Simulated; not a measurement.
# Monolayer H-MoS2 in a field along the normal: induced dipole (PBEsol)

A gate puts a field across monolayer H-MoS2. How large is the induced dipole, and what happens to the gap?

All values are computed: unnamed code, PBEsol, plane waves, no spin–orbit coupling; sawtooth field with a dipole correction, atoms held at their zero-field places, cell area 8.7 Å². The field is the one in the vacuum. Energy changes count from the zero-field run.

```
field (V/Å)  dipole (e·Å)  energy change (meV)  gap on the path (eV)
       0.05         0.012                 -0.3                  1.63
        0.1         0.024                 -1.2                  1.63
        0.2         0.049                 -4.9                  1.63
        0.3             ?                    ?                     ?
        0.4         0.098                -19.5                  1.63
```

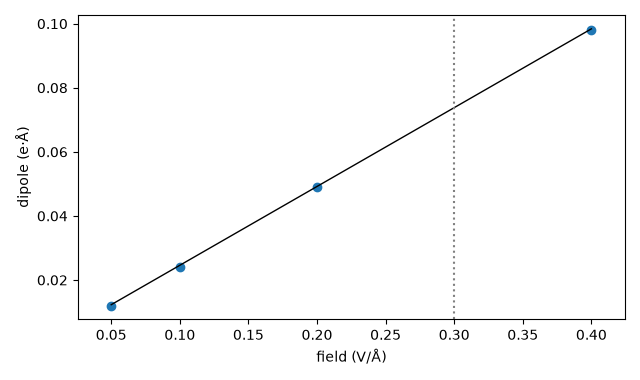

The shown rows (points), the fit (line) and the place of the withheld row (dotted).

**Fit.** A least-squares line through the shown values, as rounded, is dipole = 0.000 + 0.246 × field (V/Å); it misses them by 0.001 e·Å at most. The fit misses the rows by 0.000 e·Å on average, and their plain mean by 0.028 e·Å, so the fit does better. The slope is the electronic polarisability of the cell, α = 0.246 e·Å²/V. It also sets the energy, −αF²/2 for a sheet without a dipole of its own: -19.7 meV at 0.4 V/Å. From the weakest to the strongest field the gap on the path changes by +0.00 eV.

**The withheld row.** The prediction is 0.000 + 0.246 × (0.3) = 0.074 e·Å. The run gave dipole 0.073 e·Å, energy change -11.0 meV, gap on the path 1.63 eV. The miss in dipole is -0.001 e·Å, within the scatter of the fitted rows. The mean of the shown rows would have missed by +0.027 e·Å.

Ions don't move, so the lattice part of the screening is missing; semilocal functionals overestimate polarisabilities somewhat.

Wall times in the study that this comes from, which may hold more runs than are used here (MoS2, 3 atoms, k-mesh 12×12×1, cutoff 420 eV), all on 4 threads of Intel Xeon at 2.50GHz (Skylake/Cascade Lake), shared host:

| run | level | runs | wall time |
| --- | --- | --- | --- |
| relaxation of atoms | PBEsol+D3(BJ) | 1 | 14 s |
| SCF, states at listed k-points and DOS | PBEsol | 1 | 15 s |
| SCF and bands | PBEsol | 5 | 14 to 16 s each |

[Logs are printed without paths, hosts, clocks, repeated set-up lines and the standing remarks that a program may print on its own settings, such as how far it seeks lower states.]
